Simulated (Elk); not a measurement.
**AlAs (F-43m): refractive index against wavelength**

The refractive index of AlAs (F-43m) below the direct gap (2.06 eV on the mesh) is read from one computed spectrum, n = √(Re ε).

The structure is cubic, space group F-43m (No. 216). The conventional cell has a = 5.661 Å, b = 5.661 Å, c = 5.661 Å, α = 90.00°, β = 90.00°, γ = 90.00°. As on site c has 4 Al at 2.45 Å as nearest neighbours. Al on site a is surrounded by 4 As at 2.45 Å.

Method: Elk 11.2.3 (patched build), PBE, independent particles, k-mesh 11×11×11, Lorentzian half width 0.15 eV.

Launch of the response step: `OMP_NUM_THREADS=4 elk`. The run took 11 s, its band step included, on 4 threads of AMD EPYC 9B45 (Zen 5), with other jobs on the host.

```tsv
wavelength (nm)	photon energy E (eV)	n
3000	0.413	3.1589
2000	0.620	3.1764
1550	0.800	?
1310	0.946	3.2203
1064	1.165	3.2630
850	1.459	3.3414
```

In the single-oscillator model n² − 1 = E₀E_d/(E₀² − E²), so 1/(n² − 1) = E₀/E_d − E²/(E₀E_d) is linear in E².

Working, on the rows shown:

| x = E² (eV²) | y = 1/(n² − 1) |
| --- | --- |
| 0.170801 | 0.111375 |
| 0.384302 | 0.110017 |
| 0.895757 | 0.10672 |
| 1.35784 | 0.103657 |
| 2.12762 | 0.0983772 |

Means: x̄ = 0.98727, ȳ = 0.10603. Σ(x − x̄)(y − ȳ) = -0.01644, Σ(x − x̄)² = 2.476. Slope = -0.01644 / 2.476 = -0.006638; intercept = ȳ − slope · x̄ = 0.11258. Turned back into n, the line misses the rows shown by at most 0.0013.

Problem. Predict the last column of the withheld row from the fit.

Solution. At x = 0.63984 the line gives y = 0.10834, that is 3.1985. The run gave 3.1981, so the interpolation is off by 0.00043, 0.2 % of the range in the table.

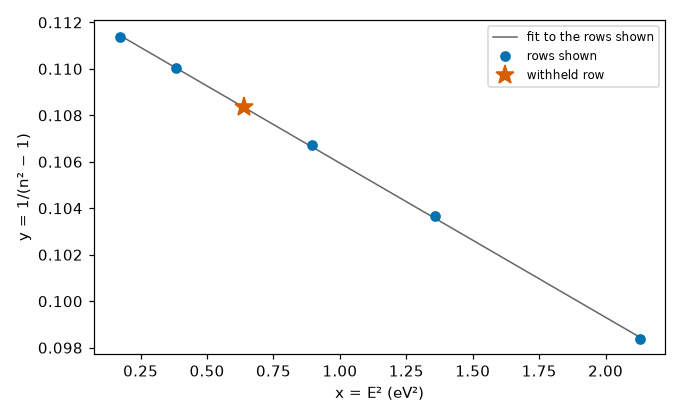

Refitted with all rows, the slope is -0.006642 and the intercept 0.11259. These give E₀ = √(intercept/−slope) = 4.12 eV and E_d = E₀/intercept = 36.6 eV; E₀ is 2.0 times the direct gap. The electronic limit at long wavelengths, without lattice vibrations, is n = √(1 + 1/intercept) = 3.144. Excitons are left out and so are local fields; PBE gaps are as a rule too small. The values come from a sum over the points of one k-mesh and carry its error, which grows as the direct gap shrinks. Spin-orbit coupling is left out.

[Logs are printed without paths, hosts, clocks, repeated set-up lines and the standing remarks that a program may print on its own settings, such as how far it seeks lower states.]
